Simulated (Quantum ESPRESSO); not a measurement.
# Bands by layer and vacuum level of the (001) face of SrAlSi (slab Sr3Al4Si4), part 3 of 6

Aim: the bands that angle-resolved photoemission would see on the (001) face of SrAlSi (slab Sr3Al4Si4), and the vacuum level.

Quantum ESPRESSO 7.5; DFT, PBEsol, plane waves, ultrasoft GBRV pseudopotentials, scalar-relativistic.

So far. Step 2 (The crystal that the slab is cut from): The run ends at a pressure of -1.45 GPa.

### Step 4. Self-consistent run

The self-consistent run comes first.

scf.in

```
&control
  calculation = 'scf'
  prefix = 'pes'
  outdir = './tmp'
  pseudo_dir = './pp'
  tprnfor = .true.
/
&system
  ibrav = 0
  nat = 11
  ntyp = 3
  ecutwfc = 40.0
  ecutrho = 200.0
  occupations = 'smearing'
  nbnd = 39
  smearing = 'fd'
  degauss = 0.00367
/
&electrons
  conv_thr = 1.1e-08
  mixing_beta = 0.3
  electron_maxstep = 120
  mixing_mode = 'local-TF'
/
ATOMIC_SPECIES
Al 26.9815 al_pbesol_v1.uspp.F.UPF
Si 28.0850 si_pbesol_v1.uspp.F.UPF
Sr 87.6200 sr_pbesol_v1.uspp.F.UPF
CELL_PARAMETERS angstrom
 4.249780360 0.000000000 0.000000000
 -2.124890180 3.680416030 0.000000000
 0.000000000 0.000000000 28.338487360
ATOMIC_POSITIONS crystal
Al 0.333333330 0.666666670 0.757076330
Si 0.666666670 0.333333330 0.746528960
Sr 0.000000000 0.000000000 0.670403460
Al 0.333333330 0.666666670 0.584328710
Si 0.666666670 0.333333330 0.584328710
Sr 0.000000000 0.000000000 0.500000000
Al 0.333333330 0.666666670 0.415671290
Si 0.666666670 0.333333330 0.415671290
Sr 0.000000000 0.000000000 0.329596540
Al 0.333333330 0.666666670 0.242923670
Si 0.666666670 0.333333330 0.253471040
K_POINTS automatic
12 12 1 0 0 0
```

The run is started by

```sh
$ OMP_NUM_THREADS=1 mpirun -n 8 pw.x -nk 8 -in scf.in > scf.out
```

The program printed:

```text
[banner, memory and clock lines left out]
Program PWSCF v.7.5 starts

          URL

     Message from routine setup:
     using ibrav=0 with symmetry is DISCOURAGED, use correct ibrav instead

     G-vector sticks info

     bravais-lattice index     =            0
     lattice parameter (alat)  =       8.0309  a.u.
     unit-cell volume          =    2991.1395 (a.u.)^3
     number of atoms/cell      =           11
     number of atomic types    =            3
     number of electrons       =        58.00
     number of Kohn-Sham states=           39
     kinetic-energy cutoff     =      40.0000  Ry
     charge density cutoff     =     200.0000  Ry
     scf convergence threshold =      1.1E-08
     mixing beta               =       0.3000
     number of iterations used =            8  local-TF  mixing
     Exchange-correlation= SLA  PW   PSX  PSC
                           (   1   4  10   8   0   0   0)

     celldm(1)=   8.030921  celldm(2)=   0.000000  celldm(3)=   0.000000
     celldm(4)=   0.000000  celldm(5)=   0.000000  celldm(6)=   0.000000

     crystal axes: (cart. coord. in units of alat)
               a(1) = (   1.000000   0.000000   0.000000 )
               a(2) = (  -0.500000   0.866025   0.000000 )
               a(3) = (   0.000000   0.000000   6.668224 )

     reciprocal axes: (cart. coord. in units 2 pi/alat)
               b(1) = (  1.000000  0.577351 -0.000000 )
               b(2) = (  0.000000  1.154701  0.000000 )
               b(3) = (  0.000000 -0.000000  0.149965 )

     PseudoPot. # 1 for Al read from file:
     ./pp/al_pbesol_v1.uspp.F.UPF
     Pseudo is Ultrasoft + core correction, Zval =  3.0
     Generated by new atomic code, or converted to UPF format
     Using radial grid of  893 points,  3 beta functions with:
                l(1) =   0
                l(2) =   1
                l(3) =   2
     Q(r) pseudized with  8 coefficients,  rinner =    0.900   0.900   0.900
                                                       0.900   0.900

     PseudoPot. # 2 for Si read from file:
     ./pp/si_pbesol_v1.uspp.F.UPF
     Pseudo is Ultrasoft + core correction, Zval =  4.0
     Generated by new atomic code, or converted to UPF format
     Using radial grid of  899 points,  6 beta functions with:
                l(1) =   0
                l(2) =   0
                l(3) =   1
                l(4) =   1
                l(5) =   2
                l(6) =   2
     Q(r) pseudized with  8 coefficients,  rinner =    0.900   0.900   0.900
                                                       0.900   0.900

     PseudoPot. # 3 for Sr read from file:
     ./pp/sr_pbesol_v1.uspp.F.UPF
     Pseudo is Ultrasoft + core correction, Zval = 10.0
     Generated by new atomic code, or converted to UPF format
     Using radial grid of  883 points,  6 beta functions with:
                l(1) =   0
                l(2) =   0
                l(3) =   1
                l(4) =   1
                l(5) =   2
                l(6) =   2
     Q(r) pseudized with  6 coefficients,  rinner =    1.400   1.400   1.400
                                                       1.400   1.400

     atomic species   valence    mass     pseudopotential
     Al                3.00    26.98150     Al( 1.00)
     Si                4.00    28.08500     Si( 1.00)
     Sr               10.00    87.62000     Sr( 1.00)

     12 Sym. Ops. (no inversion) found

   Cartesian axes

     site n.     atom                  positions (alat units)
         1        Al     tau(   1) = (  -0.0000000   0.5773500   5.0483545  )
         2        Si     tau(   2) = (   0.5000000   0.2886750   4.9780223  )
         3        Sr     tau(   3) = (   0.0000000   0.0000000   4.4704004  )
         4        Al     tau(   4) = (  -0.0000000   0.5773500   3.8964347  )
         5        Si     tau(   5) = (   0.5000000   0.2886750   3.8964347  )
         6        Sr     tau(   6) = (   0.0000000   0.0000000   3.3341120  )
         7        Al     tau(   7) = (  -0.0000000   0.5773500   2.7717893  )
         8        Si     tau(   8) = (   0.5000000   0.2886750   2.7717893  )
         9        Sr     tau(   9) = (   0.0000000   0.0000000   2.1978236  )
        10        Al     tau(  10) = (  -0.0000000   0.5773500   1.6198694  )
        11        Si     tau(  11) = (   0.5000000   0.2886750   1.6902017  )

     number of k points=    19  Fermi-Dirac smearing, width (Ry)=  0.0037
                       cart. coord. in units 2pi/alat
        k(    1) = (   0.0000000   0.0000000   0.0000000), wk =   0.0138889
        k(    2) = (   0.0000000   0.0962251   0.0000000), wk =   0.0833333
        k(    3) = (   0.0000000   0.1924502   0.0000000), wk =   0.0833333
        k(    4) = (   0.0000000   0.2886753   0.0000000), wk =   0.0833333
        k(    5) = (   0.0000000   0.3849004   0.0000000), wk =   0.0833333
        k(    6) = (   0.0000000   0.4811254   0.0000000), wk =   0.0833333
        k(    7) = (   0.0000000  -0.5773505   0.0000000), wk =   0.0416667
        k(    8) = (   0.0833333   0.1443376   0.0000000), wk =   0.0833333
        k(    9) = (   0.0833333   0.2405627   0.0000000), wk =   0.1666667
        k(   10) = (   0.0833333   0.3367878   0.0000000), wk =   0.1666667
        k(   11) = (   0.0833333   0.4330129   0.0000000), wk =   0.1666667
        k(   12) = (   0.0833333   0.5292380   0.0000000), wk =   0.1666667
        k(   13) = (   0.1666667   0.2886753   0.0000000), wk =   0.0833333
        k(   14) = (   0.1666667   0.3849004   0.0000000), wk =   0.1666667
        k(   15) = (   0.1666667   0.4811254   0.0000000), wk =   0.1666667
        k(   16) = (   0.1666667   0.5773505   0.0000000), wk =   0.0833333
        k(   17) = (   0.2500000   0.4330129   0.0000000), wk =   0.0833333
        k(   18) = (   0.2500000   0.5292380   0.0000000), wk =   0.1666667
        k(   19) = (   0.3333333   0.5773505   0.0000000), wk =   0.0277778

     Dense  grid:   142585 G-vectors     FFT dimensions: (  40,  40, 243)

     Smooth grid:   102059 G-vectors     FFT dimensions: (  36,  36, 216)

     Initial potential from superposition of free atoms

     starting charge      57.8957, renormalised to      58.0000

     negative rho (up, down):  1.931E-01 0.000E+00
     Starting wfcs are   71 randomized atomic wfcs

     per-process dynamical memory:   134.1 Mb

     Self-consistent Calculation

     iteration #  1     ecut=    40.00 Ry     beta= 0.30
     Davidson diagonalization with overlap
     ethr =  1.00E-02,  avg # of iterations =  3.6

     Threshold (ethr) on eigenvalues was too large:
     Diagonalizing with lowered threshold

[...]
ethr =  1.71E-08,  avg # of iterations =  2.0

     negative rho (up, down):  1.996E-01 0.000E+00

     total energy              =    -275.22993055 Ry
     estimated scf accuracy    <       0.00000149 Ry

     iteration # 14     ecut=    40.00 Ry     beta= 0.30
     Davidson diagonalization with overlap
     ethr =  2.57E-09,  avg # of iterations =  2.3

     negative rho (up, down):  1.997E-01 0.000E+00

     total energy              =    -275.22993130 Ry
     estimated scf accuracy    <       0.00000067 Ry

     iteration # 15     ecut=    40.00 Ry     beta= 0.30
     Davidson diagonalization with overlap
     ethr =  1.15E-09,  avg # of iterations =  2.0

     negative rho (up, down):  1.997E-01 0.000E+00

     total energy              =    -275.22993124 Ry
     estimated scf accuracy    <       0.00000026 Ry

     iteration # 16     ecut=    40.00 Ry     beta= 0.30
     Davidson diagonalization with overlap
     ethr =  4.49E-10,  avg # of iterations =  2.2

     negative rho (up, down):  1.997E-01 0.000E+00

     total energy              =    -275.22993129 Ry
     estimated scf accuracy    <       0.00000005 Ry

     iteration # 17     ecut=    40.00 Ry     beta= 0.30
     Davidson diagonalization with overlap
     ethr =  8.17E-11,  avg # of iterations =  2.3

     negative rho (up, down):  1.997E-01 0.000E+00

     total energy              =    -275.22993130 Ry
     estimated scf accuracy    <       0.00000003 Ry

     iteration # 18     ecut=    40.00 Ry     beta= 0.30
     Davidson diagonalization with overlap
     ethr =  5.27E-11,  avg # of iterations =  2.1

     negative rho (up, down):  1.997E-01 0.000E+00

     End of self-consistent calculation

          k = 0.0000 0.0000 0.0000 ( 12593 PWs)   bands (ev):

   -33.0024 -32.8861 -32.8861 -15.1823 -15.0481 -15.0419 -14.9693 -14.9693
   -14.8619 -14.8619 -14.8619 -14.8619  -7.3345  -7.0680  -6.4170  -6.3965
    -1.6134  -0.8567   0.1108   0.6942   1.0383   1.0383   1.2042   1.2042
     1.8650   1.8650   1.8725   1.8725   2.6272   3.2960   3.3912   3.7154
     3.7154   3.8023   4.0517   4.1452   4.1453   4.2160   4.8118

          k = 0.0000 0.0962 0.0000 ( 12690 PWs)   bands (ev):

   -33.0016 -32.8853 -32.8853 -15.1787 -15.0447 -15.0388 -14.9829 -14.9723
   -14.8758 -14.8758 -14.8650 -14.8650  -7.2641  -7.0080  -6.3562  -6.3382
    -1.5264  -0.7839   0.1567   0.4772   0.6172   0.7050   0.9438   1.0540
     1.2922   1.3166   1.7419   1.7428   2.7375   3.4389   3.6519   3.8916
     4.0041   4.0515   4.1585   4.3444   4.5820   4.6359   4.6979

          k = 0.0000 0.1925 0.0000 ( 12720 PWs)   bands (ev):

   -32.9996 -32.8833 -32.8832 -15.1688 -15.0359 -15.0301 -15.0193 -14.9805
   -14.9134 -14.9133 -14.8733 -14.8733  -7.0573  -6.8323  -6.1766  -6.1648
    -1.2769  -0.6260  -0.5671  -0.3607   0.1575   0.2143   0.4890   0.7155
     0.7228   0.8564   1.4727   1.4730   2.7221   3.1633   3.6046   3.8362
     3.9914   4.3336   4.4552   4.6636   4.8040   4.8295   5.0781

          k = 0.0000 0.2887 0.0000 ( 12776 PWs)   bands (ev):

   -32.9968 -32.8804 -32.8804 -15.1553 -15.0701 -15.0220 -15.0181 -14.9918
   -14.9637 -14.9637 -14.8847 -14.8846  -6.7286  -6.5546  -5.8883  -5.8832
    -1.6109  -1.4845  -0.9469  -0.8039  -0.7172  -0.2038   0.3786   0.4539
     0.6993   0.9666   1.1914   1.1915   2.4469   2.8148   2.9687   3.7235
     3.9714   4.0577   4.1747   4.8101   4.8545   5.3157   5.4589

          k = 0.0000 0.3849 0.0000 ( 12800 PWs)   bands (ev):

[...]
3.7238   3.8150   4.1082   4.5796   4.6137   5.5430   5.5587

          k = 0.0000 0.4811 0.0000 ( 12806 PWs)   bands (ev):

[...]
3.3813   3.6355   3.7296   4.1245   5.2309   5.5351   6.1139

          k = 0.0000-0.5774 0.0000 ( 12802 PWs)   bands (ev):

[...]
3.1739   3.5626   3.6123   3.9584   5.5152   5.6984   5.9290

          k = 0.0833 0.1443 0.0000 ( 12692 PWs)   bands (ev):

[...]
4.0813   4.2308   4.2825   4.5627   4.6731   4.7733   4.9575

          k = 0.0833 0.2406 0.0000 ( 12752 PWs)   bands (ev):

[...]
4.0396   4.1823   4.4204   4.6608   4.8398   5.0864   5.1703

          k = 0.0833 0.3368 0.0000 ( 12778 PWs)   bands (ev):

[...]
4.2143   4.2288   4.2645   4.4467   4.6923   5.1674   5.5246

          k = 0.0833 0.4330 0.0000 ( 12794 PWs)   bands (ev):

[...]
3.8206   4.0576   4.0809   4.1463   4.8472   5.5118   5.9176

          k = 0.0833 0.5292 0.0000 ( 12784 PWs)   bands (ev):

[...]
3.4260   3.7548   3.9124   4.0189   5.4485   5.6934   5.8936

          k = 0.1667 0.2887 0.0000 ( 12782 PWs)   bands (ev):

[...]
4.0511   4.4389   4.7855   4.7872   4.8660   5.2717   5.2842

          k = 0.1667 0.3849 0.0000 ( 12801 PWs)   bands (ev):

[...]
4.0188   4.2453   4.8239   4.8490   4.9157   5.4170   5.5690

          k = 0.1667 0.4811 0.0000 ( 12799 PWs)   bands (ev):

[...]
3.8932   4.1304   4.6893   4.8708   5.1229   5.6612   5.6742

          k = 0.1667 0.5774 0.0000 ( 12800 PWs)   bands (ev):

[...]
3.8003   4.0583   4.6033   4.8496   5.4314   5.6438   5.8865

          k = 0.2500 0.4330 0.0000 ( 12796 PWs)   bands (ev):

[...]
4.1442   4.8655   5.0491   5.1886   5.4601   5.7155   5.7481

          k = 0.2500 0.5292 0.0000 ( 12789 PWs)   bands (ev):

   -32.9901 -32.8737 -32.8737 -15.1307 -15.1237 -15.0733 -15.0256 -15.0253
   -14.9918 -14.9893 -14.9672 -14.9671  -5.4683  -5.4443  -4.7210  -4.7210
    -3.4202  -3.4122  -2.6991  -2.6989  -1.5792  -1.3009  -0.5373  -0.5136
     0.6562   0.9220   1.5686   1.8391   1.8638   2.0676   3.0068   3.1698
     4.4220   4.9008   5.1043   5.1781   5.6140   5.7827   5.8756

          k = 0.3333 0.5774 0.0000 ( 12780 PWs)   bands (ev):

   -32.9897 -32.8733 -32.8733 -15.1219 -15.1064 -15.1057 -15.0028 -15.0026
   -14.9983 -14.9982 -14.9901 -14.9877  -5.3578  -5.3239  -4.6040  -4.6040
    -3.5214  -3.4730  -2.7837  -2.7837  -1.8306  -1.4847  -0.7088  -0.6778
     0.7791   1.0441   1.5446   1.8929   1.9736   2.0161   2.9469   3.0214
     4.7142   4.7671   5.2622   5.5751   5.7300   5.7610   6.1669

     the Fermi energy is     2.2668 ev

!    total energy              =    -275.22993130 Ry
     estimated scf accuracy    <          5.9E-09 Ry
     smearing contrib. (-TS)   =      -0.00201384 Ry
     internal energy E=F+TS    =    -275.22791746 Ry

     The total energy is F=E-TS. E is the sum of the following terms:
     one-electron contribution =   -1271.16507580 Ry
     hartree contribution      =     645.56919750 Ry
     xc contribution           =     -88.05721419 Ry
     ewald contribution        =     438.42517503 Ry

     convergence has been achieved in  18 iterations

     negative rho (up, down):  1.997E-01 0.000E+00

     Forces acting on atoms (cartesian axes, Ry/au):

     atom    1 type  1   force =     0.00000000    0.00000000   -0.00068466
     atom    2 type  2   force =    -0.00000000   -0.00000000   -0.00047816
     atom    3 type  3   force =     0.00000000    0.00000000   -0.00019181
     atom    4 type  1   force =     0.00000000    0.00000000   -0.00162875
     atom    5 type  2   force =    -0.00000000   -0.00000000   -0.00271950
     atom    6 type  3   force =     0.00000000    0.00000000    0.00000000
     atom    7 type  1   force =     0.00000000   -0.00000000    0.00162875
     atom    8 type  2   force =     0.00000000    0.00000000    0.00271950
     atom    9 type  3   force =     0.00000000    0.00000000    0.00019181
     atom   10 type  1   force =     0.00000000    0.00000000    0.00068466
     atom   11 type  2   force =     0.00000000   -0.00000000    0.00047816

     Total force =     0.004644     Total SCF correction =     0.000046

     XML data file, charge density, pseudopotentials, collected wavefunctions

                                        0.00s GPU  (     233 calls)
```

Wall time 70 s (8 MPI ranks of Arm Neoverse V2, shared host); 9.4 min of CPU time.

### Step 5. Planar potential and vacuum level

pp.x writes the bare plus Hartree potential and average.x takes its planar mean, whose flat part in the vacuum is the vacuum level.

pp.in

```
&inputpp
  prefix = 'pes'
  outdir = './tmp'
  filplot = 'v.dat'
  plot_num = 11
/
```

average.in

```
1
v.dat
1.0
400
3
3.779
```

The run is started by

```sh
$ OMP_NUM_THREADS=1 pp.x -in pp.in > pp.out
$ OMP_NUM_THREADS=1 average.x < average.in > average.out
```

The program printed:

```text
[banner, memory and clock lines left out]
Program POST-PROC v.7.5 starts

          URL

     ./tmp/pes.save/

     IMPORTANT: XC functional enforced from input :
     Exchange-correlation= PBESOL
                           (   1   4  10   8   0   0   0)
     Any further DFT definition will be discarded
     Please, verify this is what you really want

     G-vector sticks info

     negative rho (up, down):  1.997E-01 0.000E+00

     Calling punch_plot, plot_num =  11
     Writing data to file  v.dat
     Message from routine chdens:
     namelist plot not found or invalid, exiting
```

Wall time 2.7 s (1 MPI rank).

Numbers from this step:

```
work function, upper face : 4.601 eV
work function, lower face : 4.601 eV
```

The planar mean, electrostatic potential oscillates, so the rows of the table below give means over windows of 2.41 Å about each position, cut where the curve ends. Its maxima inside the range that stand out by 2 % of the span (Å: eV): 8.2: -0.226, 10.6: 0.184, 13.0: -0.00846, 15.4: -0.00846, 17.8: 0.184, 20.1: -0.226. Its minima: 7.1: -11.5, 9.4: -14.0, 11.8: -12.8, 14.2: -14.1, 16.6: -12.8, 19.0: -14.0, 21.3: -11.5.

From the Fermi level. Planar mean, electrostatic potential against z; means over each step:

| z (Å) | planar mean, electrostatic potential (eV) |
| --- | --- |
| 1.21 | 4.60 |
| 3.62 | 4.57 |
| 6.03 | -1.56 |
| 8.44 | -6.29 |
| 10.85 | -5.48 |
| 13.26 | -5.99 |
| 15.67 | -5.74 |
| 18.08 | -5.70 |
| 20.48 | -5.72 |
| 22.90 | 2.06 |
| 25.30 | 4.60 |
| 27.72 | 4.60 |

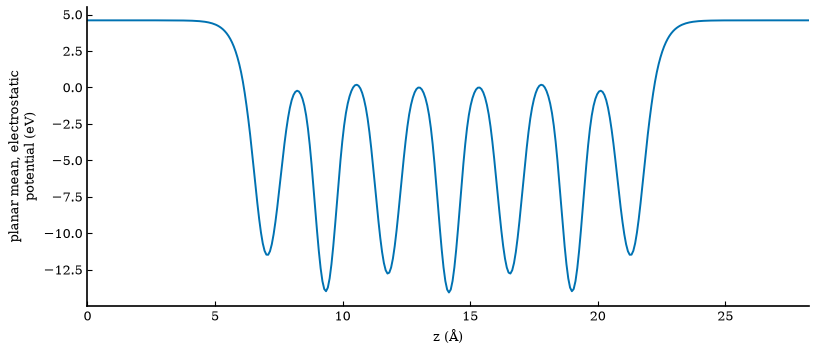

Planar mean, electrostatic potential, plotted against z.

(Continued in part 4 of 6.)

[Logs are printed without paths, hosts, clocks, repeated set-up lines and the standing remarks that a program may print on its own settings, such as how far it seeks lower states.]

[Hosts, paths, dates, database ids (printed as entryN), source tags and the programs' standing remarks are cut or masked in the printed files.]

[Maps of the electrostatic potential energy from the unnamed code leave out the sawtooth potential of an applied field or a dipole correction, so their vacuum need not be flat; work functions include it.]
